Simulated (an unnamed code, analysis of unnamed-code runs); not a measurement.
# The self-interstitial F_i (6-fold void) in Ba2ZnF6 (I4/mmm) at charge −1

How does the lattice of Ba2ZnF6 (I4/mmm) respond to F_i (6-fold void) at charge −1, and which states lie at the filling edge? The model is a cell of 54 host atoms with 1 F put in.

Calculated with the unnamed code; plane-wave PAW DFT, PBEsol; relaxation and single points of a defect supercell at fixed charge in a uniform background.

### Step 1. Starting point

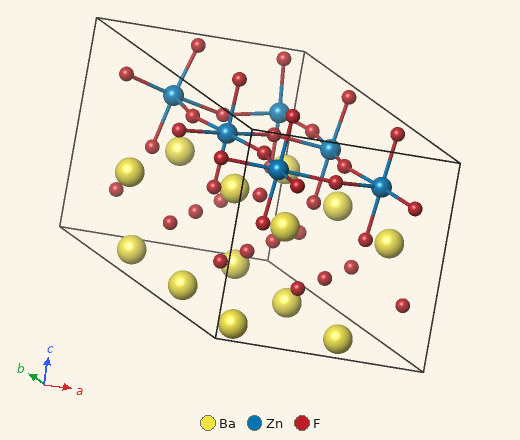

Start, viewed slightly off an axis; barium yellow, zinc blue, fluorine red. Some periodic images of atoms are drawn too.

The cell holds 55 atoms: 12 Ba, 6 Zn and 37 F. Its edges and angles: a = 8.216 Å, b = 12.323 Å, c = 8.441 Å, α = 104.1°, β = 104.1°, γ = 90.0°. It derives from Ba2ZnF6 (space group I4/mmm). Nearest the centre at fractional (0.931, 0.800, 0.750): F55 at 0.00 Å, F50 at 1.92 Å, Ba46 at 1.96 Å, F53 at 1.99 Å, F23 at 2.06 Å, F27 at 2.11 Å, Ba37 at 2.20 Å, Zn48 at 2.80 Å. The cell carries charge −1.

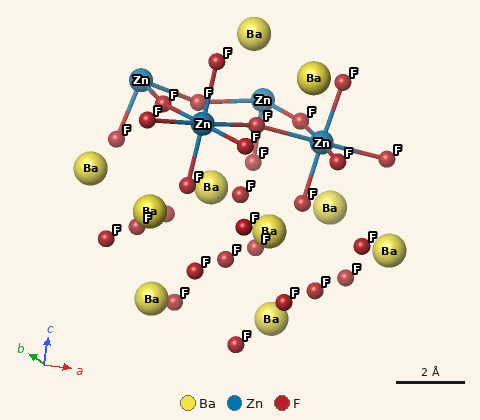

The atoms within 5 Å of the centre.

The host's dielectric constants go in as inputs: (2.72, 2.72, 2.66) for the electrons alone, (22.51, 22.51, 20.31) with the ions, from a response run on this crystal (DFPT, PBEsol) at that run's own cell.

The cell's shortest repeat is 8.2 Å. The defect is built on the structure that the defect-free cell relaxes to from random displacements, which lies below the symmetric one at these k-points.

### Step 2. Relaxation, PBEsol

Each atom starts 0.05 Å or so off its site in a random direction. Forces are taken at the zone centre alone. The cell holds 1 electron more than the neutral one, with a uniform background that keeps it neutral on the whole.

The input, qm1.relax_smeared/input.yaml:

```yaml
crystal:
  lattice:
    - [0.0, -8.21559587, 0.0]
    - [12.32339381, 0.0, 0.0]
    - [-2.05389897, 2.05389897, 7.92570126]
  atoms:
    - { symbol: Ba, position: [0.42395473, 0.28272228, 0.69474323] }
    - { symbol: Ba, position: [0.07714702, 0.05167193, 0.30799799] }
    - { symbol: Zn, position: [0.25452557, 0.1666222, -0.00010647] }
    - { symbol: F, position: [0.2668996, 0.21041729, 0.23666752] }
    - { symbol: F, position: [0.22267827, 0.12136423, 0.75998073] }
    - { symbol: F, position: [0.28542775, -0.00079468, 0.00690804] }
    - { symbol: F, position: [0.12389019, 0.25236777, 0.51293648] }
    - { symbol: F, position: [0.37592177, 0.0823624, 0.49175507] }
    - { symbol: F, position: [-0.01222451, 0.15887785, -0.04889434] }
    - { symbol: Ba, position: [0.42386805, 0.61534048, 0.6966615] }
    - { symbol: Ba, position: [0.07279649, 0.38424565, 0.30552644] }
    - { symbol: Zn, position: [0.24713371, 0.50122883, -0.00195162] }
    - { symbol: F, position: [0.31161117, 0.54081328, 0.24074714] }
    - { symbol: F, position: [0.18718903, 0.46601067, 0.75567711] }
    - { symbol: F, position: [0.28476724, 0.33353257, -0.00979315] }
    - { symbol: F, position: [0.12547869, 0.58405018, 0.4977165] }
    - { symbol: F, position: [0.374047, 0.41591205, 0.49790831] }
    - { symbol: F, position: [-0.00024535, 0.46449229, 0.0005078] }
    - { symbol: Ba, position: [0.4261571, 0.94962831, 0.69704093] }
    - { symbol: Ba, position: [0.07730203, 0.71731847, 0.30222717] }
    - { symbol: Zn, position: [0.24932545, 0.83206423, 0.00174033] }
    - { symbol: F, position: [0.32202855, 0.86815471, 0.24432917] }
    - { symbol: F, position: [0.18300761, 0.79323606, 0.7589177] }
    - { symbol: F, position: [0.19318314, 0.66708574, 0.00055415] }
    - { symbol: F, position: [0.12431915, 0.91564597, 0.49929388] }
    - { symbol: F, position: [0.37666453, 0.75042183, 0.50330202] }
    - { symbol: F, position: [0.00359752, 0.87000903, 0.01275485] }
    - { symbol: Ba, position: [0.91802041, 0.28488575, 0.69845747] }
    - { symbol: Ba, position: [0.57844666, 0.04710239, 0.29926834] }
    - { symbol: Zn, position: [0.74539291, 0.16661704, -0.00031576] }
    - { symbol: F, position: [0.84782175, 0.20118279, 0.23755999] }
    - { symbol: F, position: [0.66031691, 0.13279489, 0.75895019] }
    - { symbol: F, position: [0.71318561, -0.0033177, -0.0129484] }
    - { symbol: F, position: [0.62233623, 0.24824337, 0.48638889] }
    - { symbol: F, position: [0.87673651, 0.08439743, 0.5096113] }
    - { symbol: F, position: [0.51508751, 0.17600776, 0.06031722] }
    - { symbol: Ba, position: [0.92345722, 0.61585519, 0.69486812] }
    - { symbol: Ba, position: [0.57067472, 0.38536594, 0.29582898] }
    - { symbol: Zn, position: [0.75174999, 0.50167545, 0.00126451] }
    - { symbol: F, position: [0.80886557, 0.54329649, 0.24400094] }
    - { symbol: F, position: [0.68837906, 0.45883582, 0.75796678] }
    - { symbol: F, position: [0.71804816, 0.33576938, 0.00638044] }
    - { symbol: F, position: [0.62283689, 0.58290754, 0.49883997] }
    - { symbol: F, position: [0.86997494, 0.41615303, 0.4977314] }
    - { symbol: F, position: [0.49993032, 0.5332278, -0.00025274] }
    - { symbol: Ba, position: [0.92763981, 0.94781225, 0.70127805] }
    - { symbol: Ba, position: [0.57672162, 0.71776247, 0.3042902] }
    - { symbol: Zn, position: [0.75234437, 0.83165452, -0.00089764] }
    - { symbol: F, position: [0.80137653, 0.87540197, 0.2416708] }
    - { symbol: F, position: [0.69923223, 0.7879788, 0.7568153] }
    - { symbol: F, position: [0.80646433, 0.66671515, 0.00248241] }
    - { symbol: F, position: [0.62995315, 0.91741003, 0.50558753] }
    - { symbol: F, position: [0.87585913, 0.75022853, 0.49913601] }
    - { symbol: F, position: [0.49869596, 0.79923431, -0.00942876] }
    - { symbol: F, position: [0.930564, 0.799821, 0.75] }
  host:
    repeats: [1, 1, 1]
    atoms:
      - { symbol: Ba, position: [0.42395473, 0.28272228, 0.69474323] }
      - { symbol: Ba, position: [0.07714702, 0.05167193, 0.30799799] }
      # ... 52 more atoms of the perfect host
total_charge: -1
basis:
  ecutwfc: 420
  xc_grid: 2
hamiltonian:
  xc: pbesol
  pseudopotentials: { kind: paw, paw: { folder: soft_1 }, xc_functional: pbe }
kpoints:
  mp_grid: { grid: [1, 1, 1] }
scf:
  occupations: { method: fermi_dirac, width: 0.01 }
  max_iter: 60
output:
  forces: true
  charged_corrections:
    epsilon: [2.72, 2.72, 2.66]
    static_epsilon: [22.51, 22.51, 20.31]
    defect_position: [0.930564, 0.799821, 0.75]
relax:
  f_tol: 0.01
  max_steps: 80
  random_displacement: { amplitude: 0.05, seed: 9064 }
checkpoint:
  write: "../qm1.relax_smeared.run"
  compress: false
  write_wavefunctions: true
  write_every: 100000
```

Started as:

```sh
dft run input.yaml --threads 4 --pin off --max-ram 11304MiB --backend cpu --events-out ev --progress --plain --runs-dir out
```

Numbers of over 12 decimals in the logs are rounded to 6 here.

What it wrote:

```text
[... repeated set-up lines and file paths are left out, and long positions are rounded to six places ...]
Engine: dft, aarch64-unknown-linux-gnu
Pseudopotentials: kind: paw
Pseudopotential: Ba, paw, valence charge 10, recommended cutoff 420 eV (normal), soft_1/Ba.paw
Pseudopotential: Zn, paw, valence charge 12, recommended cutoff 420 eV (normal), soft_1/Zn.paw
Pseudopotential: F, paw, valence charge 7, recommended cutoff 420 eV (normal), soft_1/F.paw
Functional definition: PBEsol
  exchange = pbesol_x
  correlation = pbesol_c
Crystal: 55 atoms, lattice volume = 802.430 Å³
Basis set: ecut = 420 eV, 15695 PW (Γ), exchange–correlation on 120×180×120 points (8 copies of the dense FFT grid, shifted against one another)
Bands: 281, of which v1, the nominal top of the filled ones, is band 226 counted from 1 (225 counted from 0)
Symmetry: 1 space group operations
k-points: 1
Non-local potential: Ba, projectors of the file, l = 0: 3, l = 1: 2, l = 2: 2, l = 3: 2
Non-local potential: Zn, projectors of the file, l = 0: 2, l = 1: 2, l = 2: 3, l = 3: 1
Non-local potential: F, projectors of the file, l = 0: 2, l = 1: 2, l = 2: 1
PAW form: soft (Blöchl's): semilocal exchange-correlation on the pseudo side does not see the compensation charge
PAW frozen core: Ba, regenerated for the run's functional, and the local potential with it (the file was generated under x = pbe(κ = 0.804, μ = 0.219515), c = pbe(β = 0.066725))
PAW frozen core: Zn, regenerated for the run's functional, and the local potential with it (the file was generated under x = pbe(κ = 0.804, μ = 0.219515), c = pbe(β = 0.066725))
PAW frozen core: F, regenerated for the run's functional, and the local potential with it (the file was generated under x = pbe(κ = 0.804, μ = 0.219515), c = pbe(β = 0.066725))
PAW one-centre angular grid: Ba, 194 points (default); XC on 64 Gauss nodes
PAW one-centre angular grid: Zn, 590 points (default); XC on 64 Gauss nodes
PAW one-centre angular grid: F, 110 points (default); XC on 64 Gauss nodes
Initial density: superposition of atomic densities (chi_scale 0.1, normalization cell, long waves kept (reshape's long-wave potential 0.45 eV rms))
Initial wavefunctions: pseudopotential atomic-orbital guess
Functional: x = pbesol(κ = 0.804, μ = 0.123457), c = pbesol(β = 0.046)
SCF iter   1: F=—  HF=-119784.576706 eV  |F-HF|=—  |Δ(HF+E_count)|=         —  Δρ=1.83e-1  dr2=2.28e2  ethr=3.10e-3  ⟨swp⟩=9.0  Hψ=1600  notcnv=0  defer=40
preconditioner: auto → Resta (q_TF=auto, 2.479 Å⁻¹)  ε∞=5.2  [insulator: Δε(μ)=0.585 eV  Ē_g=13.200 eV  σ=0.010 eV  W_gap=1.00  n_scr=202 (ndim 8)  ℏωp=27.1 eV  f_vac=0.000  D(μ)=0.00/eV (n_scr^D=0)  ε∞_Penn≈5.2]
SCF iter   2: F=—  HF=-119729.225388 eV  |F-HF|=—  |Δ(HF+E_count)|=    5.54e1  Δρ=3.20e-2  dr2=1.73e1  ethr=3.10e-3  ⟨swp⟩=4.0  Hψ=694  notcnv=0  defer=51
SCF iter   3: F=—  HF=-119724.110812 eV  |F-HF|=—  |Δ(HF+E_count)|=    5.11e0  Δρ=1.92e-2  dr2=6.17e0  ethr=3.10e-3  ⟨swp⟩=4.0  Hψ=479  notcnv=0  defer=50
SCF iter   4: F=—  HF=-119722.279413 eV  |F-HF|=—  |Δ(HF+E_count)|=    1.83e0  Δρ=1.42e-2  dr2=1.50e0  ethr=1.36e-3  ⟨swp⟩=7.0  Hψ=425  notcnv=0  defer=50
SCF iter   5: F=—  HF=-119721.796818 eV  |F-HF|=—  |Δ(HF+E_count)|=   4.83e-1  Δρ=3.55e-3  dr2=2.28e-1  ethr=3.32e-4  ⟨swp⟩=8.0  Hψ=808  notcnv=0  defer=50
SCF iter   6: F=—  HF=-119721.735533 eV  |F-HF|=—  |Δ(HF+E_count)|=   6.13e-2  Δρ=2.09e-3  dr2=2.91e-2  ethr=5.05e-5  ⟨swp⟩=7.0  Hψ=427  notcnv=0  defer=50
SCF iter   7: F=—  HF=-119721.732780 eV  |F-HF|=—  |Δ(HF+E_count)|=   2.75e-3  Δρ=1.02e-3  dr2=6.81e-3  ethr=6.44e-6  ⟨swp⟩=5.0  Hψ=552  notcnv=0  defer=50
SCF iter   8: F=—  HF=-119721.732679 eV  |F-HF|=—  |Δ(HF+E_count)|=   1.00e-4  Δρ=4.82e-4  dr2=1.62e-3  ethr=1.51e-6  ⟨swp⟩=2.0  Hψ=376  notcnv=0  defer=50
SCF iter   9: F=—  HF=-119721.733106 eV  |F-HF|=—  |Δ(HF+E_count)|=   4.27e-4  Δρ=1.28e-4  dr2=1.94e-4  ethr=3.59e-7  ⟨swp⟩=3.0  Hψ=376  notcnv=0  defer=50
SCF iter  10: F=—  HF=-119721.733063 eV  |F-HF|=—  |Δ(HF+E_count)|=   4.33e-5  Δρ=5.65e-5  dr2=3.26e-5  ethr=4.28e-8  ⟨swp⟩=2.0  Hψ=372  notcnv=0  defer=50
SCF iter  11: F=—  HF=-119721.733064 eV  |F-HF|=—  |Δ(HF+E_count)|=   9.75e-7  Δρ=3.50e-5  dr2=8.39e-6  ethr=7.21e-9  ⟨swp⟩=2.0  Hψ=444  notcnv=0  defer=50
SCF iter  12: F=-119721.733063 eV  HF=-119721.733063 eV  |F-HF|=1.46e-8  |Δ(HF+E_count)|=   6.24e-7  Δρ=5.32e-6  dr2=3.87e-7  ethr=5.53e-10  ⟨swp⟩=5.0  Hψ=879  notcnv=0
SCF 1 converged in 12 iterations: F = -119721.733063 eV  dr2 = 3.87e-7
  greatest PAW one-centre occupation: 0.995 electrons in one spin orbital (limit 2), on the Zn atom at site 11 (counted from 0), in its partial waves of l = 2
relax step   1: F+E_penalty+E_count = -119721.73306313 eV  Δ(F+E_penalty+E_count) = +0.000e0 eV  max|allowed force component| = 5.090e0 eV/Å  Δτ_max = 0.0000 Å  (12 SCF iters, dr2 threshold 2.50e-6 eV, accepted)
[... the SCF cycles and remarks between the steps are left out from here to the last step ...]
relax step   2: F+E_penalty+E_count = -119724.62811834 eV  Δ(F+E_penalty+E_count) = -2.895e0 eV  max|allowed force component| = 2.287e0 eV/Å  Δτ_max = 0.1958 Å  (6 SCF iters, dr2 threshold 1.00e-4 eV, accepted)
relax step   3: F+E_penalty+E_count = -119725.95662188 eV  Δ(F+E_penalty+E_count) = -1.329e0 eV  max|allowed force component| = 9.392e-1 eV/Å  Δτ_max = 0.1949 Å  (6 SCF iters, dr2 threshold 1.00e-4 eV, accepted)
relax step   4: F+E_penalty+E_count = -119726.48932091 eV  Δ(F+E_penalty+E_count) = -5.327e-1 eV  max|allowed force component| = 7.495e-1 eV/Å  Δτ_max = 0.1973 Å  (6 SCF iters, dr2 threshold 1.00e-4 eV, accepted)
relax step   5: F+E_penalty+E_count = -119726.75808766 eV  Δ(F+E_penalty+E_count) = -2.688e-1 eV  max|allowed force component| = 6.455e-1 eV/Å  Δτ_max = 0.2000 Å  (6 SCF iters, dr2 threshold 9.47e-5 eV, accepted)
relax step   6: F+E_penalty+E_count = -119726.98566542 eV  Δ(F+E_penalty+E_count) = -2.276e-1 eV  max|allowed force component| = 3.190e-1 eV/Å  Δτ_max = 0.2000 Å  (6 SCF iters, dr2 threshold 1.00e-4 eV, accepted)
relax step   7: F+E_penalty+E_count = -119727.07978646 eV  Δ(F+E_penalty+E_count) = -9.412e-2 eV  max|allowed force component| = 6.500e-2 eV/Å  Δτ_max = 0.2000 Å  (7 SCF iters, dr2 threshold 2.48e-5 eV, accepted)
relax step   8: F+E_penalty+E_count = -119727.12672159 eV  Δ(F+E_penalty+E_count) = -4.694e-2 eV  max|allowed force component| = 7.759e-2 eV/Å  Δτ_max = 0.2000 Å  (9 SCF iters, dr2 threshold 2.64e-7 eV, accepted)
relax step   9: F+E_penalty+E_count = -119727.15262516 eV  Δ(F+E_penalty+E_count) = -2.590e-2 eV  max|allowed force component| = 1.000e-1 eV/Å  Δτ_max = 0.1955 Å  (8 SCF iters, dr2 threshold 3.76e-7 eV, accepted)
relax step  10: F+E_penalty+E_count = -119727.13774411 eV  Δ(F+E_penalty+E_count) = +1.488e-2 eV  max|allowed force component| = 2.716e-1 eV/Å  Δτ_max = 0.1011 Å  (7 SCF iters, dr2 threshold 1.00e-5 eV, rejected (line search))
relax step  11: F+E_penalty+E_count = -119727.16842695 eV  Δ(F+E_penalty+E_count) = -1.580e-2 eV  max|allowed force component| = 9.762e-2 eV/Å  Δτ_max = 0.0494 Å  (8 SCF iters, accepted)
relax step  12: F+E_penalty+E_count = -119727.18244676 eV  Δ(F+E_penalty+E_count) = -1.402e-2 eV  max|allowed force component| = 1.561e-2 eV/Å  Δτ_max = 0.1000 Å  (6 SCF iters, dr2 threshold 9.07e-6 eV, accepted)
relax step  13: F+E_penalty+E_count = -119727.18244832 eV  Δ(F+E_penalty+E_count) = -1.559e-6 eV  max|allowed force component| = 1.538e-2 eV/Å  Δτ_max = 0.0000 Å  (4 SCF iters, accepted)
relax step  14: F+E_penalty+E_count = -119727.18479336 eV  Δ(F+E_penalty+E_count) = -2.345e-3 eV  max|allowed force component| = 1.418e-2 eV/Å  Δτ_max = 0.0509 Å  (7 SCF iters, accepted)
relax step  15: F+E_penalty+E_count = -119727.18508267 eV  Δ(F+E_penalty+E_count) = -2.893e-4 eV  max|allowed force component| = 2.541e-3 eV/Å  Δτ_max = 0.0135 Å  (6 SCF iters, dr2 threshold 1.71e-7 eV, accepted)
iter 1 solved again at ethr=3.34e-11 eV; its pass at ethr=3.10e-3 eV (dr2=1.51e-7 eV) is discarded
SCF iter   1: F=—  HF=-119727.185091 eV  |F-HF|=—  |Δ(HF+E_count)|=         —  Δρ=5.99e-6  dr2=1.51e-7  ethr=3.34e-11  ⟨swp⟩=1.0  Hψ=783  notcnv=0  defer=50
SCF iter   2: F=-119727.185083 eV  HF=-119727.185083 eV  |F-HF|=9.40e-9  |Δ(HF+E_count)|=   7.79e-6  Δρ=1.98e-6  dr2=2.11e-8  ethr=2.21e-11  ⟨swp⟩=3.0  Hψ=1049  notcnv=0
SCF 16 converged in 2 iterations: F = -119727.185083 eV  dr2 = 2.11e-8
relax step  16: F+E_penalty+E_count = -119727.18508279 eV  Δ(F+E_penalty+E_count) = -1.247e-7 eV  max|allowed force component| = 2.479e-3 eV/Å  Δτ_max = 0.0000 Å  (2 SCF iters, accepted)
NSCF: frozen V_eff on 1 k-points
the band table was solved once a step of the walk had ended and its energy, with any forces and stress, was formed, with the checks that follow a solve (1145 applications of the Hamiltonian). They found nothing against the state; [...]
SCF converged after 2 iterations
Free energy (F): -119727.185083 eV
Harris-Foulkes:  -119727.185083 eV  (|F-HF|=9.40e-9)
Internal energy: -119727.185083 eV  (E = F + TS)
E sigma→0 (E₀):  -119727.185083 eV
Fermi energy:    8.061953 eV
--- Per-component energies (eV) ---
  E_band       = -849.609026
  E_kinetic    = 10131.367901
  E_local      = -37910.785999  (includes V_loc(G=0)·N_el)
  E_nonlocal   = 9355.632204
  E_hartree    = 14417.714155
  E_xc         = -5656.672931
  E_vxc        = -5501.355970  (∫ρ·V_xc dr)
  E_paw        = -79838.239564  (= ΣΔE_a)
  E_vpaw       = -5759.916633  (= ΣTr[D̂ρ^β])
  E_aug_tail   = 0.024231  (compensation charges beyond the density's cutoff)
  E_ewald      = -30234.396844
  E_core_change = 8.171764  (= ΣΔE_core)
  E_smearing   = -0.000000  (= −TS)
  E_closure    = 0.000000  (closes the sum)
  E_deformation_potential = -16.413291  (in the stress; not in F)
  Σ components = -119727.185083   (vs F -119727.185083, Δ=0.00e0)
--- Forces (eV/Å), atoms counted from 1 ---
  atom   1  Ba     0.00025375    -0.00006722     0.00021345
  atom   2  Ba    -0.00055325    -0.00145321    -0.00055633
  [... 18 atoms left out ...]
  atom  21  Zn    -0.00108715    -0.00228397     0.00030694
  [... 1 atom left out ...]
  atom  23  F      0.00036170    -0.00009023    -0.00030169
  [... 3 atoms left out ...]
  atom  27  F     -0.00074340     0.00018217     0.00053562
  [... 9 atoms left out ...]
  atom  37  Ba     0.00070398     0.00040414    -0.00002000
  [... 8 atoms left out ...]
  atom  46  Ba    -0.00041071     0.00049023    -0.00012689
  [... 1 atom left out ...]
  atom  48  Zn    -0.00021383     0.00247914     0.00068190
  [... 1 atom left out ...]
  atom  50  F      0.00041937     0.00058064     0.00034532
  atom  51  F      0.00017561     0.00079088     0.00054232
  [... 1 atom left out ...]
  atom  53  F      0.00014392     0.00036690    -0.00018241
  [... 1 atom left out ...]
  atom  55  F      0.00004442     0.00058433    -0.00062347
  max |Σ_I F_I| component: 3.57e-5 eV/Å
--- Charged-cell corrections in eV (Makov–Payne, q = -1.000 e, ε = [22.510, 22.510, 20.310]) ---
  F (periodic)     = -119727.185083  (uncorrected; the corrections below are reported, never added to it)
  E_corr1          = +0.096712  (monopole, q²α_M/2ε̄L, of the cell on which ε is isotropic)
  F Makov-Payne    = -119727.088371  (F + E_corr1; no measured alignment; for a localised charge, not one spread in a band: unchecked)
  no potential alignment in this run, which stands beside a crystal: run the host's input off dft write-host-input, and read the two finished runs by dft place-levels (neither reads a slab, a wire or a sheet, whose cell leaves a vacuum)
--- Band table (eV) ---
  k-point 0: bands = ["-18.4890", "-18.2997", "-18.2620", "-18.2410", [... 273 left out ...] "15.5262", "15.5624", "15.6428", "15.6685"]
--- Relaxed structure (16 steps of the walk, 15 accepted, 0 SCFs on fresh bases) ---
  F+E_penalty+E_count = -119727.18508279 eV   max|allowed force component| = 2.479e-3 eV/Å
  atoms:
    - { symbol: Ba, position: [0.427804, 0.288483, 0.698380] }
    - { symbol: Ba, position: [0.085720, 0.057215, 0.297946] }
    [... 18 atoms left out ...]
    - { symbol: Zn, position: [0.226431, 0.824990, -0.006229] }
    [... 1 atom left out ...]
    - { symbol: F, position: [0.230786, 0.805341, 0.753513] }
    [... 3 atoms left out ...]
    - { symbol: F, position: [0.036504, 0.854206, 0.141755] }
    [... 9 atoms left out ...]
    - { symbol: Ba, position: [0.916672, 0.605436, 0.686183] }
    [... 8 atoms left out ...]
    - { symbol: Ba, position: [0.931453, 0.954218, 0.687086] }
    [... 1 atom left out ...]
    - { symbol: Zn, position: [0.794907, 0.832314, -0.004753] }
    [... 1 atom left out ...]
    - { symbol: F, position: [0.636643, 0.802992, 0.776849] }
    - { symbol: F, position: [0.796762, 0.662271, 0.000434] }
    [... 1 atom left out ...]
    - { symbol: F, position: [0.871309, 0.750290, 0.492804] }
    [... 1 atom left out ...]
    - { symbol: F, position: [0.963729, 0.805436, 0.847263] }
```

The job ended after 91 s (4 threads of Arm Neoverse V1, shared host; peak memory 1.1 GiB).

[end of part 1 of 2]

[Logs are printed without paths, hosts, clocks, repeated set-up lines and the standing remarks that a program may print on its own settings, such as how far it seeks lower states.]

[Hosts, paths, dates, database ids (printed as entryN), source tags and the programs' standing remarks are cut or masked in the printed files.]

[A defect's name tells the site on which it was built; relaxed atoms can leave that site.]

[For some hosts the program warned that the k-mesh of the response run may be too coarse for force constants and the static dielectric constant; such warnings are not shown here.]
